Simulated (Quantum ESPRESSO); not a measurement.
# The O K edge of IrO₂: what the core hole does

IrO₂ (space group P4₂/mnm, No. 136), with a = 4.505 Å and c = 3.159 Å. The absorbing O atom has three Ir at 1.96 to 2.00 Å as nearest neighbours. Quantum ESPRESSO's XSpectra gave the spectrum, with LDA and dipole transitions into the empty bands. The lines are broadened by a Lorentzian of 0.4 eV half width that widens to 1.75 eV at 25 eV.

Both curves are for the same site and scaled to the same mean over the first 16 eV, so a change of the whole doesn't show. Each counts energy from its own Fermi level.

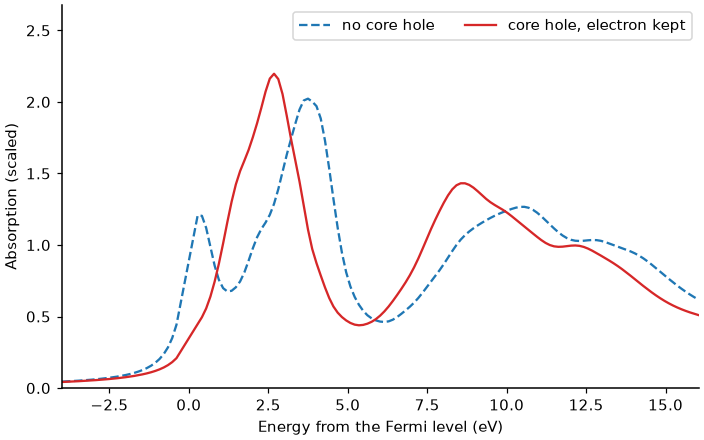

Point by point the curves differ by up to 50 % of the greatest height. In a metal the hole can pull levels below the Fermi level, where they fill and no longer absorb. A strong maximum moves from 3.7 to 2.7 eV. The cell is small for a core hole: its images are 5.5 Å away. At the upper end the intensity may be too low, as the partial waves used there are incomplete.

Unless a measurement is named, the values are calculated.

Wall times of the underlying runs (LDA, IrO2, cutoff 50 Ry), all on 4 MPI ranks of Intel Xeon 6975P-C (Granite Rapids), shared host:

| program | run | atoms | k-mesh | core hole | wall time |
| --- | --- | --- | --- | --- | --- |
| Quantum ESPRESSO's pw.x | SCF | 6 | 6×6×8 | – | 18 s |
| Quantum ESPRESSO's xspectra.x | absorption spectrum | 6 | 7×7×9 | – | 74 s |
| Quantum ESPRESSO's pw.x | SCF | 12 | 6×6×6 | XCH | 65 s |
| Quantum ESPRESSO's xspectra.x | absorption spectrum | 12 | 7×7×7 | XCH | 3.6 min |

Each time is that of one step. Some steps read the files of earlier runs, which need not all be listed here.

[This study's Quantum ESPRESSO runs used version 7.5.]
